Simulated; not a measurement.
# Ti3Ga: a trial structure relaxed, part 2 of 3

Aim: relax Ti3Ga from this start, structure reported for this formula (P6_3/mmc, No. 194), and see where it ends.

DFT PBE, scalar-relativistic, plane waves, PAW.

## (3) Relaxing cell and atoms

The input, input.yaml:

```yaml
crystal:
  lattice:
    - [5.742000923, 0.0, 0.0]
    - [-2.8710004615, 4.9727186678, 0.0]
    - [0.0, 0.0, 4.635]
  atoms:
    - { symbol: Ti, position: [0.833, 0.666, 0.25] }
    - { symbol: Ti, position: [0.167, 0.833, 0.75] }
    - { symbol: Ti, position: [0.334, 0.167, 0.25] }
    - { symbol: Ti, position: [0.167, 0.334, 0.75] }
    - { symbol: Ti, position: [0.833, 0.167, 0.25] }
    - { symbol: Ti, position: [0.666, 0.833, 0.75] }
    - { symbol: Ga, position: [0.3333333333, 0.6666666667, 0.25] }
    - { symbol: Ga, position: [0.6666666667, 0.3333333333, 0.75] }
basis:
  ecutwfc: 420
kpoints:
  mp_grid: { grid: [12, 12, 8] }
hamiltonian:
  xc: pbe
scf:
  occupations: { method: gaussian, width: 0.1 }
output:
  forces: true
  stress: true
  eigenvalues: true
relax:
  adjacent_minimum: "off"
  f_tol: 0.01
  max_steps: 80
  cell: { stress_tol: 0.05 }
```

Launch:

```bash
$ dft run input.yaml --threads 1 --pin off --max-ram 2560MiB --backend cpu --events-out ev --progress --plain --runs-dir out
```

What it wrote:

```text
Warning: RAYON_NUM_THREADS=1 ignored (pool sized by the plan → 1); use --threads N
Engine: dft, aarch64-unknown-linux-gnu
Pseudopotentials: kind: paw
Pseudopotential: Ti, paw, valence charge 12, recommended cutoff 420 eV (normal), Ti.paw
Pseudopotential: Ga, paw, valence charge 13, recommended cutoff 420 eV (normal), Ga.paw
Functional definition: PBE
  parameter kappa = 0.804
  parameter beta = 0.06672455060314922
  exchange = pbe_x(kappa = kappa, mu = beta*pi^2/3)
  correlation = pbe_c(beta = beta)
Crystal: 8 atoms, lattice volume = 132.345 Å³
Basis set: ecut = 420 eV, 2619 PW (Γ), exchange–correlation on 80×80×64 points (8 copies of the dense FFT grid, shifted against one another)
Bands: 59, of which v1, the nominal top of the filled ones, is band 49 counted from 1 (48 counted from 0)
Symmetry: 24 space group operations
Space group: P63/mmc (ITA 194), of the structure as read, at distance tolerance 5.1e-5 Å
k-points: 95 of 1152
Non-local potential: Ti, projectors of the file, l = 0: 3, l = 1: 2, l = 2: 3, l = 3: 1
Non-local potential: Ga, projectors of the file, l = 0: 2, l = 1: 2, l = 2: 3, l = 3: 1
PAW form: soft (Blöchl's): semilocal exchange-correlation on the pseudo side does not see the compensation charge
PAW one-centre angular grid: Ti, 590 points (default); XC on 64 Gauss nodes
PAW one-centre angular grid: Ga, 590 points (default); XC on 64 Gauss nodes
Initial density: superposition of atomic densities (neutral atoms: chi_scale 0, normalization atom), corrected by the library's trained network
Initial wavefunctions: pseudopotential atomic-orbital guess
Functional: x = pbe(κ = 0.804, μ = 0.2195149727645171), c = pbe(β = 0.06672455060314922)
SCF iter   1: F=—  HF=-22566.590000 eV  |F-HF|=—  |Δ(HF+E_count)|=         —  Δρ=4.81e-3  dr2=2.16e-2  ethr=1.77e-3  ⟨swp⟩=6.2  Hψ=22105  notcnv=0
preconditioner: auto → Kerker (q_TF=auto, 2.595 Å⁻¹)  [metal: Δε(μ)=0.002 eV  Ē_g=8.047 eV  σ=0.100 eV  W_gap=0.01  n_scr=44 (ndim 8)  ℏωp=22.8 eV  f_vac=0.000  D(μ)=5.76/eV (n_scr^D=46)]
SCF iter   2: F=—  HF=-22566.588639 eV  |F-HF|=—  |Δ(HF+E_count)|=   1.36e-3  Δρ=2.90e-3  dr2=9.94e-3  ethr=2.20e-5  ⟨swp⟩=1.9  Hψ=6970  notcnv=0
SCF iter   3: F=—  HF=-22566.587505 eV  |F-HF|=—  |Δ(HF+E_count)|=   1.13e-3  Δρ=7.29e-4  dr2=9.48e-4  ethr=1.01e-5  ⟨swp⟩=2.0  Hψ=6543  notcnv=0
SCF iter   4: F=—  HF=-22566.587283 eV  |F-HF|=—  |Δ(HF+E_count)|=   2.21e-4  Δρ=1.94e-4  dr2=7.02e-5  ethr=9.67e-7  ⟨swp⟩=2.1  Hψ=6897  notcnv=0
SCF iter   5: F=—  HF=-22566.587251 eV  |F-HF|=—  |Δ(HF+E_count)|=   3.25e-5  Δρ=7.29e-5  dr2=8.65e-6  ethr=7.17e-8  ⟨swp⟩=2.0  Hψ=6569  notcnv=0
SCF iter   6: F=—  HF=-22566.587249 eV  |F-HF|=—  |Δ(HF+E_count)|=   1.72e-6  Δρ=2.41e-5  dr2=8.17e-7  ethr=8.83e-9  ⟨swp⟩=2.0  Hψ=7726  notcnv=0
SCF iter   7: F=—  HF=-22566.587249 eV  |F-HF|=—  |Δ(HF+E_count)|=   1.83e-7  Δρ=1.19e-5  dr2=1.48e-7  ethr=8.34e-10  ⟨swp⟩=2.0  Hψ=7645  notcnv=0
SCF iter   8: F=-22566.587249 eV  HF=-22566.587249 eV  |F-HF|=6.38e-9  |Δ(HF+E_count)|=   1.89e-7  Δρ=2.63e-6  dr2=1.06e-8  ethr=1.02e-10  ⟨swp⟩=9.1  Hψ=20460  notcnv=0
SCF 1 converged in 8 iterations: F = -22566.587249 eV  dr2 = 1.06e-8
relax step   1: F+E_penalty+E_count = -22566.58724878 eV  Δ(F+E_penalty+E_count) = +0.000e0 eV  max|allowed force component| = 3.511e-1 eV/Å  Δτ_max = 0.0000 Å  P = -1.070 GPa  Ω = 132.345 Å³  (8 SCF iters, dr2 threshold 1.00e-7 eV, accepted)
Crystal: 8 atoms, lattice volume = 129.940 Å³
Basis set: ecut = 420 eV, 2583 PW (Γ), exchange–correlation on 80×80×64 points (8 copies of the dense FFT grid, shifted against one another)
Initial density: handed on by an earlier stage of this run
Initial wavefunctions: those handed on with the density
iter 1 solved again at ethr=2.26e-4 eV; its pass at ethr=3.10e-3 eV (dr2=2.21e-1 eV) is discarded
SCF iter   1: F=—  HF=-22566.667362 eV  |F-HF|=—  |Δ(HF+E_count)|=         —  Δρ=8.07e-3  dr2=2.22e-1  ethr=2.26e-4  ⟨swp⟩=1.1  Hψ=28789  notcnv=0
preconditioner: auto → Kerker (q_TF=auto, 2.603 Å⁻¹)  [metal: Δε(μ)=0.005 eV  Ē_g=8.128 eV  σ=0.100 eV  W_gap=0.03  n_scr=44 (ndim 8)  ℏωp=23.0 eV  f_vac=0.000  D(μ)=5.37/eV (n_scr^D=46)]
SCF iter   2: F=—  HF=-22566.635372 eV  |F-HF|=—  |Δ(HF+E_count)|=   3.20e-2  Δρ=4.96e-3  dr2=1.03e-1  ethr=2.26e-4  ⟨swp⟩=1.1  Hψ=5614  notcnv=0
SCF iter   3: F=—  HF=-22566.609300 eV  |F-HF|=—  |Δ(HF+E_count)|=   2.61e-2  Δρ=7.58e-4  dr2=6.05e-4  ethr=1.06e-4  ⟨swp⟩=2.0  Hψ=7436  notcnv=0
SCF iter   4: F=—  HF=-22566.609178 eV  |F-HF|=—  |Δ(HF+E_count)|=   1.22e-4  Δρ=5.53e-4  dr2=3.59e-4  ethr=6.18e-7  ⟨swp⟩=2.0  Hψ=8079  notcnv=0
SCF iter   5: F=—  HF=-22566.608986 eV  |F-HF|=—  |Δ(HF+E_count)|=   1.92e-4  Δρ=1.59e-4  dr2=5.48e-5  ethr=3.66e-7  ⟨swp⟩=2.0  Hψ=7516  notcnv=0
SCF iter   6: F=—  HF=-22566.608971 eV  |F-HF|=—  |Δ(HF+E_count)|=   1.49e-5  Δρ=4.31e-5  dr2=3.06e-6  ethr=5.59e-8  ⟨swp⟩=2.0  Hψ=8002  notcnv=0
SCF iter   7: F=-22566.608971 eV  HF=-22566.608971 eV  |F-HF|=2.22e-8  |Δ(HF+E_count)|=   6.22e-7  Δρ=8.86e-6  dr2=6.50e-8  ethr=8.16e-10  ⟨swp⟩=7.5  Hψ=21472  notcnv=0
SCF 2 converged in 7 iterations: F = -22566.608971 eV  dr2 = 6.50e-8
relax step   2: F+E_penalty+E_count = -22566.60897077 eV  Δ(F+E_penalty+E_count) = -2.172e-2 eV  max|allowed force component| = 2.661e-1 eV/Å  Δτ_max = 0.0506 Å  P = +0.912 GPa  Ω = 129.940 Å³  energy of the carried Pulay correction = +3.923e-4 eV  (7 SCF iters, dr2 threshold 8.00e-7 eV, accepted)
Crystal: 8 atoms, lattice volume = 131.048 Å³
Basis set: ecut = 420 eV, 2607 PW (Γ), exchange–correlation on 80×80×64 points (8 copies of the dense FFT grid, shifted against one another)
iter 1 solved again at ethr=4.27e-5 eV; its pass at ethr=3.10e-3 eV (dr2=4.19e-2 eV) is discarded
SCF iter   1: F=—  HF=-22566.638609 eV  |F-HF|=—  |Δ(HF+E_count)|=         —  Δρ=3.44e-3  dr2=4.14e-2  ethr=4.27e-5  ⟨swp⟩=1.0  Hψ=22187  notcnv=0
preconditioner: auto → Kerker (q_TF=auto, 2.599 Å⁻¹)  [metal: Δε(μ)=0.005 eV  Ē_g=8.082 eV  σ=0.100 eV  W_gap=0.03  n_scr=44 (ndim 8)  ℏωp=22.9 eV  f_vac=0.000  D(μ)=5.56/eV (n_scr^D=46)]
SCF iter   2: F=—  HF=-22566.632723 eV  |F-HF|=—  |Δ(HF+E_count)|=   5.89e-3  Δρ=2.12e-3  dr2=1.96e-2  ethr=4.22e-5  ⟨swp⟩=1.1  Hψ=5612  notcnv=0
SCF iter   3: F=—  HF=-22566.627899 eV  |F-HF|=—  |Δ(HF+E_count)|=   4.82e-3  Δρ=3.27e-4  dr2=8.94e-5  ethr=2.00e-5  ⟨swp⟩=2.0  Hψ=7045  notcnv=0
SCF iter   4: F=—  HF=-22566.627917 eV  |F-HF|=—  |Δ(HF+E_count)|=   1.80e-5  Δρ=2.07e-4  dr2=4.84e-5  ethr=9.12e-8  ⟨swp⟩=2.0  Hψ=8292  notcnv=0
SCF iter   5: F=—  HF=-22566.627894 eV  |F-HF|=—  |Δ(HF+E_count)|=   2.33e-5  Δρ=7.92e-5  dr2=1.24e-5  ethr=4.94e-8  ⟨swp⟩=2.0  Hψ=6757  notcnv=0
SCF iter   6: F=—  HF=-22566.627891 eV  |F-HF|=—  |Δ(HF+E_count)|=   2.86e-6  Δρ=2.50e-5  dr2=1.72e-6  ethr=1.26e-8  ⟨swp⟩=2.0  Hψ=6503  notcnv=0
SCF iter   7: F=-22566.627891 eV  HF=-22566.627891 eV  |F-HF|=2.81e-8  |Δ(HF+E_count)|=   4.93e-7  Δρ=5.01e-6  dr2=4.46e-8  ethr=8.16e-10  ⟨swp⟩=6.6  Hψ=20674  notcnv=0
SCF 3 converged in 7 iterations: F = -22566.627891 eV  dr2 = 4.46e-8
relax step   3: F+E_penalty+E_count = -22566.62789063 eV  Δ(F+E_penalty+E_count) = -1.892e-2 eV  max|allowed force component| = 1.083e-2 eV/Å  Δτ_max = 0.0217 Å  P = -0.123 GPa  Ω = 131.048 Å³  energy of the carried Pulay correction = +2.107e-4 eV  (7 SCF iters, dr2 threshold 8.00e-7 eV, accepted)
Crystal: 8 atoms, lattice volume = 130.880 Å³
iter 1 solved again at ethr=3.75e-8 eV; its pass at ethr=3.10e-3 eV (dr2=3.68e-5 eV) is discarded
SCF iter   1: F=—  HF=-22566.627994 eV  |F-HF|=—  |Δ(HF+E_count)|=         —  Δρ=1.27e-4  dr2=3.76e-5  ethr=3.75e-8  ⟨swp⟩=2.0  Hψ=26259  notcnv=0
preconditioner: auto → Kerker (q_TF=auto, 2.600 Å⁻¹)  [metal: Δε(μ)=0.005 eV  Ē_g=8.090 eV  σ=0.100 eV  W_gap=0.03  n_scr=44 (ndim 8)  ℏωp=23.0 eV  f_vac=0.000  D(μ)=5.50/eV (n_scr^D=46)]
SCF iter   2: F=—  HF=-22566.628001 eV  |F-HF|=—  |Δ(HF+E_count)|=   7.68e-6  Δρ=7.12e-5  dr2=1.58e-5  ethr=3.75e-8  ⟨swp⟩=1.1  Hψ=5625  notcnv=0
SCF iter   3: F=—  HF=-22566.627998 eV  |F-HF|=—  |Δ(HF+E_count)|=   3.28e-6  Δρ=3.17e-5  dr2=1.32e-6  ethr=1.61e-8  ⟨swp⟩=2.0  Hψ=8002  notcnv=0
SCF iter   4: F=—  HF=-22566.627997 eV  |F-HF|=—  |Δ(HF+E_count)|=   1.30e-6  Δρ=9.32e-6  dr2=9.18e-8  ethr=1.35e-9  ⟨swp⟩=2.0  Hψ=7959  notcnv=0
iter 5 did not close the SCF: its close was put off for the readings that it lacked (scf_convergence_deferred on its scf_iter line)
SCF iter   5: F=-22566.627997 eV  HF=-22566.627997 eV  |F-HF|=6.93e-9  |Δ(HF+E_count)|=   1.18e-8  Δρ=2.85e-6  dr2=1.00e-8  ethr=9.37e-11  ⟨swp⟩=2.8  Hψ=8986  notcnv=0
SCF iter   6: F=-22566.627997 eV  HF=-22566.627997 eV  |F-HF|=5.64e-10  |Δ(HF+E_count)|=   2.94e-9  Δρ=6.61e-7  dr2=9.71e-10  ethr=1.02e-11  ⟨swp⟩=2.0  Hψ=17660  notcnv=0
SCF 4 converged in 6 iterations: F = -22566.627997 eV  dr2 = 9.71e-10
relax step   4: F+E_penalty+E_count = -22566.62799661 eV  Δ(F+E_penalty+E_count) = -1.060e-4 eV  max|allowed force component| = 2.217e-3 eV/Å  Δτ_max = 0.0007 Å  P = +0.027 GPa  Ω = 130.880 Å³  energy of the carried Pulay correction = +2.380e-4 eV  (6 SCF iters, dr2 threshold 4.94e-8 eV, accepted)
Initial wavefunctions: pseudopotential atomic-orbital guess (no wavefunctions were taken with the density)
iter 1 solved again at ethr=6.58e-7 eV; its pass at ethr=3.10e-3 eV (dr2=6.45e-4 eV) is discarded
SCF iter   1: F=—  HF=-22566.627738 eV  |F-HF|=—  |Δ(HF+E_count)|=         —  Δρ=1.38e-5  dr2=4.73e-8  ethr=6.58e-7  ⟨swp⟩=2.9  Hψ=34069  notcnv=0
eigensolver tolerance schedule: the retry pair's looser diagonalisation over-reported the residual by 13630.98 of it (diagonalisation noise at an unbounded share of the residual, at the tolerance the schedule requests for it); recorded, not acted on — ethr = c·dr2/N_el stays at c = 1.0e-1
preconditioner: auto → Kerker (q_TF=auto, 2.600 Å⁻¹)  [metal: Δε(μ)=0.005 eV  Ē_g=8.091 eV  σ=0.100 eV  W_gap=0.03  n_scr=44 (ndim 8)  ℏωp=23.0 eV  f_vac=0.000  D(μ)=5.50/eV (n_scr^D=46)]
SCF iter   2: F=—  HF=-22566.627752 eV  |F-HF|=—  |Δ(HF+E_count)|=   1.45e-5  Δρ=1.07e-5  dr2=5.40e-8  ethr=4.83e-11  ⟨swp⟩=2.9  Hψ=11014  notcnv=0
SCF iter   3: F=—  HF=-22566.627752 eV  |F-HF|=—  |Δ(HF+E_count)|=   1.42e-8  Δρ=3.60e-6  dr2=5.88e-9  ethr=4.83e-11  ⟨swp⟩=2.0  Hψ=6765  notcnv=0
SCF iter   4: F=—  HF=-22566.627752 eV  |F-HF|=—  |Δ(HF+E_count)|=   2.71e-9  Δρ=5.52e-7  dr2=4.50e-10  ethr=6.00e-12  ⟨swp⟩=2.0  Hψ=7984  notcnv=0
iter 5 did not close the SCF: its close was put off for the readings that it lacked (scf_convergence_deferred on its scf_iter line)
SCF iter   5: F=-22566.627752 eV  HF=-22566.627752 eV  |F-HF|=2.55e-11  |Δ(HF+E_count)|=  2.55e-10  Δρ=2.13e-7  dr2=4.33e-11  ethr=1.00e-12  ⟨swp⟩=2.0  Hψ=7533  notcnv=0
SCF iter   6: F=-22566.627752 eV  HF=-22566.627752 eV  |F-HF|=3.64e-12  |Δ(HF+E_count)|=  6.55e-11  Δρ=5.48e-8  dr2=2.04e-12  ethr=1.00e-12  ⟨swp⟩=3.7  Hψ=19375  notcnv=0
SCF 5 converged in 6 iterations: F = -22566.627752 eV  dr2 = 2.04e-12
relax step   5: F+E_penalty+E_count = -22566.62775216 eV  Δ(F+E_penalty+E_count) = +2.445e-4 eV  max|allowed force component| = 2.193e-3 eV/Å  Δτ_max = 0.0000 Å  P = +0.029 GPa  Ω = 130.880 Å³  stress off target by 2.98e-2 GPa  SCF on the basis re-selected at this cell (its energy is not comparable with the rows above)  (6 SCF iters)
basis re-selected at this cell: Δ(F+E_penalty+E_count) = +2.445e-4 eV, ΔP = +0.002 GPa vs the last step (what re-selecting the basis moved, of the pressure what is left beyond the Pulay correction that the steps carried, after the strain that the cell walked since its last selection, with what the two solves' SCF thresholds leave and, on support functions, any second-order correction that the steps lacked; it is no measure of the basis error at this ecutwfc). This SCF's stress stands 2.98e-2 GPa from its target on what of the cell is left free (relax.cell.stress_tol is 5.00e-2 GPa) and its largest allowed force component is 2.19e-3 eV/Å (relax.f_tol is 1.00e-2 eV/Å): within both
SCF converged after 6 iterations
Free energy (F): -22566.627752 eV
Harris-Foulkes:  -22566.627752 eV  (|F-HF|=3.64e-12)
Internal energy: -22566.600263 eV  (E = F + TS)
E sigma→0 (E₀):  -22566.614008 eV
Entropy (-TS):   -0.027489 eV (-3.436 meV/atom)
Fermi energy:    13.414019 eV
--- Per-component energies (eV) ---
  E_band       = -890.397675
  E_kinetic    = 1872.074776
  E_local      = -8066.792656  (includes V_loc(G=0)·N_el)
  E_nonlocal   = 895.937925
  E_hartree    = 3551.915681
  E_xc         = -726.660470
  E_vxc        = -852.638907  (∫ρ·V_xc dr)
  E_paw        = -10260.544672  (= ΣΔE_a)
  E_vpaw       = -1842.810639  (= ΣTr[D̂ρ^β])
  E_aug_tail   = 0.000381  (compensation charges beyond the density's cutoff)
  E_ewald      = -9832.531228
  E_smearing   = -0.027489  (= −TS)
  E_closure    = 0.000000  (closes the sum)
  Σ components = -22566.627752   (vs F -22566.627752, Δ=0.00e0)
--- Forces (eV/Å), atoms counted from 1 ---
  atom   1  Ti    -0.00000000    -0.00219328    -0.00000000
  atom   2  Ti     0.00189944    -0.00109664    -0.00000000
  atom   3  Ti     0.00189944     0.00109664     0.00000000
  atom   4  Ti     0.00000000     0.00219328     0.00000000
  atom   5  Ti    -0.00189944     0.00109664     0.00000000
  atom   6  Ti    -0.00189944    -0.00109664    -0.00000000
  atom   7  Ga     0.00000000     0.00000000     0.00000000
  atom   8  Ga     0.00000000    -0.00000000    -0.00000000
  max |Σ_I F_I| component: 9.32e-18 eV/Å
--- Stress (GPa, compression-positive) ---
        0.027881      -0.000000       0.000000
       -0.000000       0.027881       0.000000
        0.000000       0.000000       0.029826
  P = ⅓ Tr σ = 0.0285 GPa (0.285 kbar)
--- Band table (eV; the first three rows and the last of 95) ---
  k-point 0: bands = ["-43.1686", "-43.0709", "-43.0641", "-43.0641", "-43.0173", "-43.0173", "-19.6902", "-19.6887", "-19.5610", "-19.5460", "-19.5460", "-19.4908", "-19.4908", "-19.4820", "-19.4820", "-19.3302", "-19.2441", "-19.2441", "-19.1834", "-19.1561", "-19.0684", "-19.0684", "-19.0648", "-19.0648", "-0.6408", "-0.6345", "-0.6345", "-0.6316", "-0.6316", "-0.6300", "-0.6255", "-0.6255", "-0.6027", "-0.6027", "5.0178", "7.3574", "10.8828", "11.0769", "11.3103", "11.3103", "11.3423", "11.3423", "11.6704", "12.3017", "12.3017", "12.6719", "12.6719", "12.7630", "13.0029", "13.4075", "14.1300", "14.1300", "14.1813", "14.2900", "14.2900", "15.5729", "15.5729", "15.7117", "15.7461"]
  k-point 1: bands = ["-43.1649", "-43.0747", "-43.0624", "-43.0624", "-43.0191", "-43.0191", "-19.6884", "-19.6838", "-19.5810", "-19.5810", "-19.5521", "-19.5084", "-19.5084", "-19.4352", "-19.4352", "-19.3237", "-19.2371", "-19.2371", "-19.2002", "-19.1628", "-19.0686", "-19.0686", "-19.0655", "-19.0655", "-0.6400", "-0.6357", "-0.6357", "-0.6345", "-0.6345", "-0.6299", "-0.6212", "-0.6212", "-0.6037", "-0.6037", "5.1252", "7.3053", "10.8569", "10.9687", "11.3578", "11.3578", "11.4078", "11.4078", "11.4637", "12.3568", "12.3568", "12.6154", "12.6154", "12.8352", "13.0384", "13.6011", "14.1910", "14.1910", "14.2172", "14.2172", "14.2664", "15.5713", "15.5838", "15.5838", "15.6587"]
  k-point 2: bands = ["-43.1544", "-43.0853", "-43.0573", "-43.0573", "-43.0242", "-43.0242", "-19.6837", "-19.6748", "-19.6176", "-19.6176", "-19.5489", "-19.5489", "-19.5218", "-19.3649", "-19.3649", "-19.3051", "-19.2472", "-19.2268", "-19.2268", "-19.1819", "-19.0693", "-19.0693", "-19.0673", "-19.0673", "-0.6401", "-0.6401", "-0.6380", "-0.6352", "-0.6352", "-0.6298", "-0.6160", "-0.6160", "-0.6062", "-0.6062", "5.4322", "7.1447", "10.4381", "10.6720", "11.4147", "11.4147", "11.6126", "11.6544", "11.6544", "12.4946", "12.4946", "12.5079", "12.5079", "12.9311", "13.0942", "13.9560", "14.0412", "14.0412", "14.2737", "14.2737", "14.5163", "15.2456", "15.4877", "15.4877", "15.5411"]
  k-point 94: bands = ["-43.0896", "-43.0896", "-43.0714", "-43.0714", "-43.0408", "-43.0408", "-19.6055", "-19.6055", "-19.5509", "-19.5509", "-19.4978", "-19.4978", "-19.3853", "-19.3853", "-19.3791", "-19.3791", "-19.2864", "-19.2864", "-19.2151", "-19.2151", "-19.1912", "-19.1912", "-19.1061", "-19.1061", "-0.6271", "-0.6271", "-0.6265", "-0.6265", "-0.6200", "-0.6200", "-0.6192", "-0.6192", "-0.6116", "-0.6116", "7.0879", "7.0879", "9.5909", "9.5909", "10.4943", "10.4943", "11.8716", "11.8716", "12.2107", "12.2107", "13.0399", "13.0399", "13.0699", "13.0699", "13.3558", "13.3558", "14.0592", "14.0592", "14.4385", "14.4385", "14.4397", "14.4397", "15.0836", "15.0836", "15.2006"]
--- Relaxed structure (4 steps of the walk, 4 accepted, 1 SCFs on fresh bases) ---
  F+E_penalty+E_count = -22566.62775216 eV   max|allowed force component| = 2.193e-3 eV/Å   (the final SCF, on the basis selected at the relaxed cell)
  cell:  # Å, volume = 130.8802 Å³
    - [5.701794436881173, 3.616736462061631e-35, 0.0]
    - [-2.8508972184405863, 4.937898829495883, 0.0]
    - [0.0, 0.0, 4.648580581010609]
  atoms:
    - { symbol: Ti, position: [0.830022044914603, 0.6600440898292059, 0.25000000000000006] }
    - { symbol: Ti, position: [0.16997795508539706, 0.8300220449146031, 0.7500000000000001] }
    - { symbol: Ti, position: [0.3399559101707941, 0.16997795508539706, 0.25000000000000006] }
    - { symbol: Ti, position: [0.16997795508539706, 0.33995591017079413, 0.7500000000000001] }
    - { symbol: Ti, position: [0.8300220449146029, 0.16997795508539706, 0.25000000000000006] }
    - { symbol: Ti, position: [0.6600440898292059, 0.8300220449146029, 0.7500000000000001] }
    - { symbol: Ga, position: [0.3333333333333333, 0.6666666666666667, 0.25000000000000006] }
    - { symbol: Ga, position: [0.6666666666666667, 0.3333333333333333, 0.7500000000000001] }
```

It took 4.4 min on 1 thread of Arm Neoverse V2, shared host; peak memory 0.77 GiB.

Relaxation path:

| step | energy from step 1 (eV/cell) | largest force component (eV/Å) | pressure (GPa) | volume (Å³) |
| --- | --- | --- | --- | --- |
| 1 | 0.0000 | 0.3511 | -1.07 | 132.34 |
| 2 | -0.0217 | 0.2661 | 0.91 | 129.94 |
| 3 | -0.0406 | 0.0108 | -0.12 | 131.05 |
| 4 | -0.0407 | 0.0022 | 0.03 | 130.88 |
| 5 | -0.0405 | 0.0022 | 0.03 | 130.88 |

Step 1 is the start. Step 5 repeats the geometry before it on a plane-wave basis chosen anew for that cell, so its energy need not be comparable with the rows above.

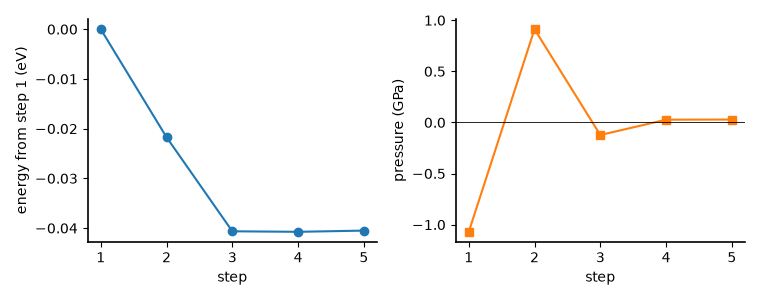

Energy and pressure along the relaxation.

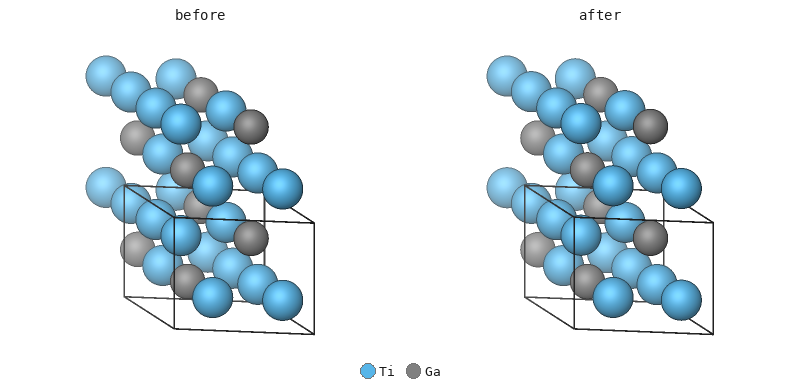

Before and after, at one scale. The change is too small to see at this scale.

|  | before | after | change |
| --- | --- | --- | --- |
| a (Å) | 5.742 | 5.702 | -0.7 % |
| b (Å) | 5.742 | 5.702 | -0.7 % |
| c (Å) | 4.635 | 4.649 | +0.3 % |
| volume (Å³/atom) | 16.54 | 16.36 | -1.1 % |
| shortest distance (Å) | 2.847 | 2.794 | -1.9 % |
| space group (0.01 Å) | P6_3/mmc | P6_3/mmc | same |

Forces and stress were held to the start's 24 operations: a distortion of lower symmetry was not tested.

(Continued in part 3 of 3.)
